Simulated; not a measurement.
**Run report: Ag, single-point calculation**

The run: single-point calculation of Ag (interface cell, 18 atoms in the cell). Method and program: DFT, PBE, plane waves, PAW, no spin polarisation.

The structure derives from an entry of the Crystallography Open Database.

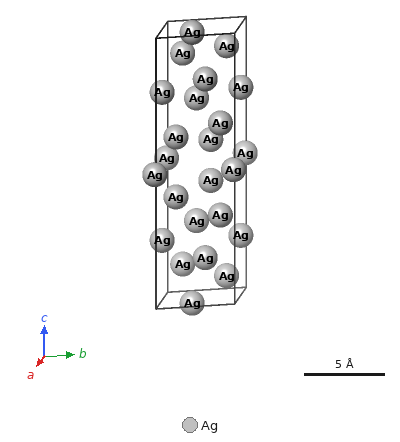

**Figure 1.** The structure as given in the input (spheres-only view of the cell of the calculation, seen slightly off an axis).

### Input file
```yaml
crystal:
  lattice:
    - [4.1471786775, 0.0, 0.0]
    - [-2.0735893387, 4.6366867189, 0.0]
    - [0.0, 0.0, 17.5546009971]
  atoms:
    - { symbol: Ag, position: [0.4041294829, 0.8082589658, 0.0715971286] }
    - { symbol: Ag, position: [0.1978292545, 0.3956585091, 0.2694330571] }
    - { symbol: Ag, position: [0.7081316737, 0.4162633474, 0.9960205334] }
    - { symbol: Ag, position: [0.5021707455, 0.0043414909, 0.2226080097] }
    - { symbol: Ag, position: [0.9021629925, 0.8043259849, 0.3259314206] }
    - { symbol: Ag, position: [0.7978370075, 0.5956740151, 0.1661096462] }
    - { symbol: Ag, position: [0.5968883893, 0.1937767786, 0.3854103223] }
    - { symbol: Ag, position: [0.1031116107, 0.2062232214, 0.1066307445] }
    - { symbol: Ag, position: [0.2958705171, 0.5917410342, 0.4204439382] }
    - { symbol: Ag, position: [0.9918683263, 0.9837366526, 0.4960205334] }
    - { symbol: Ag, position: [0.4041294829, 0.8082589658, 0.9204439382] }
    - { symbol: Ag, position: [0.1978292545, 0.3956585091, 0.7226080097] }
    - { symbol: Ag, position: [0.5021707455, 0.0043414909, 0.7694330571] }
    - { symbol: Ag, position: [0.9021629925, 0.8043259849, 0.6661096462] }
    - { symbol: Ag, position: [0.7978370075, 0.5956740151, 0.8259314206] }
    - { symbol: Ag, position: [0.5968883893, 0.1937767786, 0.6066307445] }
    - { symbol: Ag, position: [0.1031116107, 0.2062232214, 0.8854103223] }
    - { symbol: Ag, position: [0.2958705171, 0.5917410342, 0.5715971286] }
  symmetry: { detect: false }
basis:
  ecutwfc: 420
kpoints:
  mp_grid: { grid: [10, 10, 2] }
hamiltonian:
  xc: pbe
scf:
  occupations: { method: gaussian, width: 0.1 }
  mixing: { preconditioner: kerker_dos }
output:
  forces: true
  eigenvalues: true
  stress: true
```

Run as:
```bash
dft run input.yaml --threads 4 --pin off --max-ram 11264MiB --backend cpu --events-out ev --progress --plain --runs-dir out
```

### Output
```
Engine: dft, aarch64-unknown-linux-gnu
Pseudopotentials: kind: paw
Pseudopotential: Ag, paw, valence charge 19, recommended cutoff 420 eV (normal), Ag.paw
Functional definition: PBE
  parameter kappa = 0.804
  parameter beta = 0.06672455060314922
  exchange = pbe_x(kappa = kappa, mu = beta*pi^2/3)
  correlation = pbe_c(beta = beta)
Crystal: 18 atoms, lattice volume = 337.560 Å³
Basis set: ecut = 420 eV, 6591 PW (Γ), exchange–correlation on 60×72×240 points (8 copies of the dense FFT grid, shifted against one another)
Bands: 206, of which v1, the nominal top of the filled ones, is band 171 counted from 1 (170 counted from 0)
Symmetry: 1 space group operations
k-points: 104 of 200 (time reversal used)
Non-local potential: Ag, projectors of the file, l = 0: 3, l = 1: 2, l = 2: 2, l = 3: 1
PAW form: soft (Blöchl's): semilocal exchange-correlation on the pseudo side does not see the compensation charge
PAW one-centre angular grid: Ag, 590 points (default); XC on 64 Gauss nodes
Initial density: superposition of atomic densities (neutral atoms: chi_scale 0, normalization atom), corrected by the library's trained network
Initial wavefunctions: pseudopotential atomic-orbital guess
Functional: x = pbe(κ = 0.804, μ = 0.2195149727645171), c = pbe(β = 0.06672455060314922)
SCF iter   1: F=—  HF=-136628.643720 eV  |F-HF|=—  |Δ(HF+E_count)|=         —  Δρ=1.10e-3  dr2=5.31e-3  ethr=1.77e-3  ⟨swp⟩=4.3  Hψ=63233  notcnv=0  defer=1453
SCF iter   2: F=—  HF=-136628.651455 eV  |F-HF|=—  |Δ(HF+E_count)|=   7.74e-3  Δρ=5.94e-4  dr2=1.48e-3  ethr=1.55e-6  ⟨swp⟩=2.3  Hψ=39436  notcnv=0  defer=1908
SCF iter   3: F=—  HF=-136628.651975 eV  |F-HF|=—  |Δ(HF+E_count)|=   5.20e-4  Δρ=2.39e-4  dr2=2.40e-4  ethr=4.32e-7  ⟨swp⟩=2.0  Hψ=28888  notcnv=0  defer=1908
SCF iter   4: F=—  HF=-136628.651949 eV  |F-HF|=—  |Δ(HF+E_count)|=   2.61e-5  Δρ=4.32e-5  dr2=8.77e-6  ethr=7.02e-8  ⟨swp⟩=2.0  Hψ=30738  notcnv=0  defer=1908
SCF iter   5: F=—  HF=-136628.652363 eV  |F-HF|=—  |Δ(HF+E_count)|=   4.14e-4  Δρ=1.44e-5  dr2=8.18e-7  ethr=2.56e-9  ⟨swp⟩=2.1  Hψ=28139  notcnv=0  defer=1908
SCF iter   6: F=—  HF=-136628.652363 eV  |F-HF|=—  |Δ(HF+E_count)|=   2.57e-7  Δρ=5.92e-6  dr2=1.55e-7  ethr=2.92e-11  ⟨swp⟩=9.7  Hψ=102849  notcnv=0
SCF iter   7: F=-136628.652363 eV  HF=-136628.652363 eV  |F-HF|=4.98e-9  |Δ(HF+E_count)|=   7.77e-9  Δρ=2.22e-6  dr2=1.82e-8  ethr=2.92e-11  ⟨swp⟩=3.0  Hψ=57731  notcnv=0
SCF 1 converged in 7 iterations: F = -136628.652363 eV  dr2 = 1.82e-8
  greatest PAW one-centre occupation: 1.000 electrons in one spin orbital (limit 2), on the Ag atom at site 1 (counted from 0), in its partial waves of l = 0
SCF converged after 7 iterations
Free energy (F): -136628.652363 eV
Harris-Foulkes:  -136628.652363 eV  (|F-HF|=4.98e-9)
Internal energy: -136628.621361 eV  (E = F + TS)
E sigma→0 (E₀):  -136628.636862 eV
Entropy (-TS):   -0.031002 eV (-1.722 meV/atom)
Fermi energy:    15.348194 eV
--- Per-component energies (eV) ---
  E_band       = -4842.018928
  E_kinetic    = 9484.347747
  E_local      = -43220.001401  (includes V_loc(G=0)·N_el)
  E_nonlocal   = 1443.227532
  E_hartree    = 19541.455809
  E_xc         = -3321.598240
  E_vxc        = -4219.702559  (∫ρ·V_xc dr)
  E_paw        = -70239.317722  (= ΣΔE_a)
  E_vpaw       = -7412.800411  (= ΣTr[D̂ρ^β])
  E_aug_tail   = 0.005627  (compensation charges beyond the density's cutoff)
  E_ewald      = -50316.740715
  E_smearing   = -0.031002  (= −TS)
  E_closure    = -0.000000  (closes the sum)
  Σ components = -136628.652363   (vs F -136628.652363, Δ=0.00e0)
--- Forces (eV/Å), atoms counted from 1 ---
  atom   1  Ag    -0.00000003     0.00097007     0.00575086
  atom   2  Ag    -0.00000005     0.00523067     0.00056601
  atom   3  Ag     0.00000005     0.00432401     0.00000003
  atom   4  Ag    -0.00000005    -0.00523073    -0.00056604
  atom   5  Ag    -0.00000001     0.00135322     0.00132277
  atom   6  Ag    -0.00000014    -0.00135324    -0.00132283
  atom   7  Ag     0.00000004    -0.00178202     0.00191413
  atom   8  Ag    -0.00000006     0.00178200    -0.00191403
  atom   9  Ag     0.00000014    -0.00096995    -0.00575096
  atom  10  Ag     0.00000003    -0.00432399    -0.00000003
  atom  11  Ag     0.00000000     0.00097004    -0.00575094
  atom  12  Ag    -0.00000001     0.00523066    -0.00056602
  atom  13  Ag    -0.00000005    -0.00523071     0.00056599
  atom  14  Ag     0.00000001     0.00135319    -0.00132282
  atom  15  Ag    -0.00000011    -0.00135328     0.00132282
  atom  16  Ag     0.00000008    -0.00178198    -0.00191412
  atom  17  Ag    -0.00000008     0.00178198     0.00191416
  atom  18  Ag     0.00000015    -0.00096994     0.00575086
  max |Σ_I F_I| component: 1.48e-7 eV/Å
--- Stress (GPa, compression-positive) ---
       -1.156408      -0.000000       0.000000
       -0.000000      -1.420514       0.000000
        0.000000       0.000000      -0.011601
  P = ⅓ Tr σ = -0.8628 GPa (-8.628 kbar)
--- Band table (eV; the first three rows and the last of 104) ---
  k-point 0: bands = ["-76.5266", "-76.5266", "-76.5172", "-76.5172", "-76.4946", "-76.4945", "-76.4938", "-76.4937", "-76.4633", "-76.4632", "-76.4538", "-76.4537", "-76.3973", "-76.3973", "-76.3972", "-76.3972", "-76.2539", "-76.2539", "-40.0616", "-40.0502", "-40.0449", "-40.0319", "-40.0202", "-40.0202", "-40.0183", "-40.0162", "-40.0162", "-40.0155", "-40.0153", "-40.0067", "-39.9913", "-39.9898", "-39.9878", "-39.9841", "-39.9821", "-39.9809", "-39.9655", "-39.9654", "-39.9635", "-39.9628",
      "-39.9580", "-39.9568", "-39.9491", "-39.9449", "-39.9441", "-39.9388", "-39.9348", "-39.9344", "-39.9338", "-39.9325", "-39.9282", "-39.9270", "-39.9004", "-39.8955", "-39.8732", "-39.8721", "-39.8685", "-39.8675", "-39.8627", "-39.8625", "-39.8606", "-39.8601", "-39.8567", "-39.8556", "-39.8539", "-39.8536", "-39.7377", "-39.7375", "-39.7328", "-39.7328", "-39.7227", "-39.7227", "8.1186", "8.4615", "8.9012", "9.3474", "9.4384", "9.4910", "9.5322", "9.6322",
      "9.7125", "9.8192", "9.8348", "9.9138", "9.9197", "9.9405", "9.9430", "10.0002", "10.0031", "10.0305", "10.1475", "10.1642", "10.1835", "10.1906", "10.1944", "10.2096", "10.2454", "10.2854", "10.3536", "10.3604", "10.4348", "10.4741", "10.4941", "10.4970", "10.5143", "10.5431", "10.5574", "10.6294", "10.6547", "10.6717", "10.6858", "10.7277", "10.7825", "10.8048", "10.8114", "10.8374", "10.8482", "10.9259", "10.9563", "11.0160",
      "11.0376", "11.0789", "11.0789", "11.1101", "11.1428", "11.1859", "11.2214", "11.3247", "11.3368", "11.4860", "11.5351", "11.5410", "11.6263", "11.6401", "11.6465", "11.6596", "11.6633", "11.6970", "11.6998", "11.7558", "11.7913", "11.8000", "11.8182", "11.8617", "11.8834", "11.9578", "11.9673", "12.0483", "12.0549", "12.1276", "12.1776", "12.2160", "12.2350", "12.2393", "12.2469", "12.2728", "12.3212", "12.4048", "12.4115", "12.4128",
      "12.4159", "12.4765", "12.5564", "12.5781", "12.5982", "12.6035", "12.6207", "14.5547", "14.9111", "17.1001", "17.2996", "17.3058", "17.6114", "17.8997", "18.4570", "18.4792", "18.5504", "18.8533", "19.4304", "20.4368", "20.5363", "20.6648", "20.8206", "21.2853", "21.3468", "21.5254", "21.7204", "22.2353", "22.3064", "22.5961", "22.6036", "22.6463", "22.6568", "22.7889", "22.9772", "22.9914", "23.0610", "23.0960", "23.1241", "23.3570",
      "23.4094", "23.4187", "23.7417", "23.7505", "24.0238", "24.3235"]
  k-point 1: bands = ["-76.5266", "-76.5266", "-76.5172", "-76.5172", "-76.4945", "-76.4945", "-76.4938", "-76.4938", "-76.4632", "-76.4632", "-76.4538", "-76.4538", "-76.3973", "-76.3973", "-76.3972", "-76.3972", "-76.2539", "-76.2539", "-40.0579", "-40.0579", "-40.0363", "-40.0363", "-40.0202", "-40.0202", "-40.0177", "-40.0177", "-40.0159", "-40.0159", "-40.0112", "-40.0112", "-39.9906", "-39.9906", "-39.9861", "-39.9861", "-39.9811", "-39.9811", "-39.9658", "-39.9658", "-39.9624", "-39.9624",
      "-39.9574", "-39.9574", "-39.9470", "-39.9470", "-39.9421", "-39.9421", "-39.9343", "-39.9343", "-39.9332", "-39.9332", "-39.9275", "-39.9275", "-39.8978", "-39.8978", "-39.8727", "-39.8727", "-39.8679", "-39.8679", "-39.8626", "-39.8626", "-39.8604", "-39.8604", "-39.8561", "-39.8561", "-39.8537", "-39.8537", "-39.7376", "-39.7376", "-39.7328", "-39.7328", "-39.7227", "-39.7227", "8.2414", "8.2414", "9.2790", "9.2790", "9.3875", "9.3875", "9.5103", "9.5103",
      "9.7542", "9.7542", "9.8736", "9.8736", "9.9593", "9.9593", "9.9836", "9.9836", "10.0077", "10.0077", "10.1681", "10.1681", "10.1700", "10.1700", "10.2084", "10.2084", "10.2557", "10.2557", "10.4138", "10.4138", "10.4745", "10.4745", "10.4968", "10.4968", "10.5050", "10.5050", "10.5589", "10.5589", "10.6273", "10.6273", "10.7221", "10.7221", "10.7512", "10.7512", "10.8988", "10.8988", "10.9389", "10.9389", "10.9451", "10.9451",
      "11.0930", "11.0930", "11.0950", "11.0950", "11.1492", "11.1492", "11.2348", "11.2348", "11.4024", "11.4024", "11.5016", "11.5016", "11.6004", "11.6004", "11.6678", "11.6678", "11.7268", "11.7268", "11.7343", "11.7343", "11.7887", "11.7887", "11.8258", "11.8258", "11.9564", "11.9564", "12.0244", "12.0244", "12.0931", "12.0931", "12.1073", "12.1073", "12.2385", "12.2385", "12.2578", "12.2578", "12.3706", "12.3706", "12.3751", "12.3751",
      "12.4754", "12.4754", "12.5678", "12.5678", "12.6200", "12.6200", "13.3234", "13.3234", "16.4702", "16.4702", "17.2094", "17.2094", "17.4659", "17.4659", "18.1559", "18.1559", "19.1722", "19.1722", "20.3973", "20.3973", "20.8070", "20.8070", "20.8151", "20.8151", "21.0466", "21.0466", "22.1277", "22.1277", "22.2184", "22.2184", "22.4243", "22.4243", "22.5841", "22.5841", "22.7095", "22.7095", "23.0516", "23.0516", "23.2663", "23.2663",
      "24.0915", "24.0915", "24.3543", "24.3543", "24.3942", "24.3942"]
  k-point 2: bands = ["-76.5264", "-76.5264", "-76.5173", "-76.5173", "-76.4946", "-76.4945", "-76.4938", "-76.4937", "-76.4632", "-76.4632", "-76.4538", "-76.4537", "-76.3973", "-76.3973", "-76.3972", "-76.3972", "-76.2539", "-76.2539", "-40.0605", "-40.0484", "-40.0452", "-40.0338", "-40.0271", "-40.0269", "-40.0231", "-40.0135", "-40.0131", "-40.0088", "-40.0084", "-40.0033", "-39.9920", "-39.9904", "-39.9880", "-39.9847", "-39.9842", "-39.9779", "-39.9649", "-39.9647", "-39.9628", "-39.9615",
      "-39.9592", "-39.9579", "-39.9498", "-39.9457", "-39.9438", "-39.9381", "-39.9346", "-39.9340", "-39.9330", "-39.9329", "-39.9273", "-39.9261", "-39.9002", "-39.8956", "-39.8732", "-39.8722", "-39.8687", "-39.8677", "-39.8643", "-39.8642", "-39.8621", "-39.8619", "-39.8566", "-39.8556", "-39.8537", "-39.8533", "-39.7376", "-39.7375", "-39.7329", "-39.7329", "-39.7228", "-39.7228", "8.1978", "8.5365", "8.9684", "9.3700", "9.4631", "9.5139", "9.5544", "9.6010",
      "9.7146", "9.7713", "9.7998", "9.8651", "9.8926", "9.8951", "9.9097", "9.9606", "9.9672", "9.9729", "10.0081", "10.0363", "10.0875", "10.1026", "10.2346", "10.2809", "10.2835", "10.3267", "10.3929", "10.3943", "10.4138", "10.4198", "10.4669", "10.4771", "10.4912", "10.5146", "10.5654", "10.5800", "10.6726", "10.6882", "10.7010", "10.7771", "10.7918", "10.8048", "10.8272", "10.9261", "10.9323", "10.9415", "11.0635", "11.0791",
      "11.1205", "11.1290", "11.1798", "11.1903", "11.2122", "11.2304", "11.2543", "11.3507", "11.4401", "11.4579", "11.5300", "11.5386", "11.5561", "11.6052", "11.6360", "11.6516", "11.6824", "11.7058", "11.7130", "11.7422", "11.7841", "11.8298", "11.8799", "11.9191", "11.9240", "11.9411", "11.9761", "12.0416", "12.0849", "12.1160", "12.1203", "12.1532", "12.1888", "12.2467", "12.2584", "12.2750", "12.3743", "12.4096", "12.4143", "12.4161",
      "12.4267", "12.5292", "12.5292", "12.5489", "12.5799", "12.5987", "12.6276", "14.6063", "14.9436", "15.9849", "16.2927", "16.4504", "17.6591", "17.7626", "18.4494", "18.5108", "19.2149", "19.3573", "19.7045", "19.9011", "20.3401", "20.6615", "20.7186", "20.8757", "21.9042", "22.1366", "22.1381", "22.2792", "22.3038", "22.3878", "22.4273", "22.5087", "22.5882", "22.8464", "22.8521", "22.8924", "23.2472", "23.3304", "23.5079", "23.5098",
      "23.9560", "24.0244", "24.0309", "24.1849", "24.2224", "24.5341"]
  k-point 103: bands = ["-76.5225", "-76.5225", "-76.5203", "-76.5203", "-76.4951", "-76.4951", "-76.4932", "-76.4932", "-76.4633", "-76.4633", "-76.4537", "-76.4537", "-76.3977", "-76.3977", "-76.3977", "-76.3977", "-76.2539", "-76.2539", "-40.0628", "-40.0628", "-40.0523", "-40.0523", "-40.0320", "-40.0320", "-40.0214", "-40.0214", "-40.0140", "-40.0140", "-39.9967", "-39.9967", "-39.9889", "-39.9889", "-39.9862", "-39.9862", "-39.9731", "-39.9731", "-39.9692", "-39.9692", "-39.9674", "-39.9674",
      "-39.9528", "-39.9528", "-39.9509", "-39.9509", "-39.9380", "-39.9380", "-39.9326", "-39.9326", "-39.9230", "-39.9230", "-39.9168", "-39.9168", "-39.8962", "-39.8962", "-39.8800", "-39.8800", "-39.8766", "-39.8766", "-39.8632", "-39.8632", "-39.8611", "-39.8611", "-39.8552", "-39.8552", "-39.8524", "-39.8524", "-39.7373", "-39.7373", "-39.7321", "-39.7321", "-39.7232", "-39.7232", "9.3941", "9.3941", "9.4330", "9.4330", "9.7804", "9.7804", "9.8022", "9.8022",
      "9.9617", "9.9617", "10.0457", "10.0457", "10.0959", "10.0959", "10.1750", "10.1750", "10.2299", "10.2299", "10.2441", "10.2441", "10.3078", "10.3078", "10.4049", "10.4049", "10.4173", "10.4173", "10.5159", "10.5159", "10.5894", "10.5894", "10.5944", "10.5944", "10.6508", "10.6508", "10.6879", "10.6879", "10.7100", "10.7100", "10.7886", "10.7886", "10.8538", "10.8538", "10.8914", "10.8914", "10.9442", "10.9442", "10.9608", "10.9608",
      "10.9866", "10.9866", "11.1839", "11.1839", "11.2083", "11.2083", "11.2840", "11.2840", "11.3091", "11.3091", "11.3255", "11.3255", "11.5011", "11.5011", "11.5350", "11.5350", "11.5675", "11.5675", "11.6921", "11.6921", "11.8001", "11.8001", "11.8900", "11.8900", "11.9232", "11.9232", "11.9882", "11.9882", "12.1360", "12.1360", "12.1674", "12.1674", "12.2165", "12.2165", "12.2453", "12.2453", "12.3288", "12.3288", "12.3842", "12.3842",
      "12.4759", "12.4759", "12.8924", "12.8924", "12.9743", "12.9743", "13.8639", "13.8639", "13.9958", "13.9958", "15.3385", "15.3385", "15.5526", "15.5526", "16.4324", "16.4324", "16.8822", "16.8822", "18.1069", "18.1069", "18.7575", "18.7575", "19.3488", "19.3488", "19.9737", "19.9737", "20.0311", "20.0311", "20.7350", "20.7350", "23.0280", "23.0280", "23.4249", "23.4249", "23.8378", "23.8378", "24.1295", "24.1295", "24.4351", "24.4351",
      "24.7569", "24.7569", "25.4036", "25.4036", "25.8547", "25.8547"]
```

### Key numbers

| quantity | value |
| --- | --- |
| outcome | converged |
| electrons treated | 342 |
| free energy | −136628.6524 eV |
| Fermi energy | 15.348 eV |
| gap on the k-point mesh | none (metallic) |
| largest force (length of the vector) | 0.006 eV/Å |
| hardware | 4 threads of Arm Neoverse V2, 24 GiB of memory available, shared host |
| wall time | 3.4 min (CPU time 14 min) |
| peak memory | 4.7 GiB |

### Remarks

Settings chosen away from the usual ones: crystal.symmetry set to {"detect": false}; scf.mixing.preconditioner set to kerker_dos.
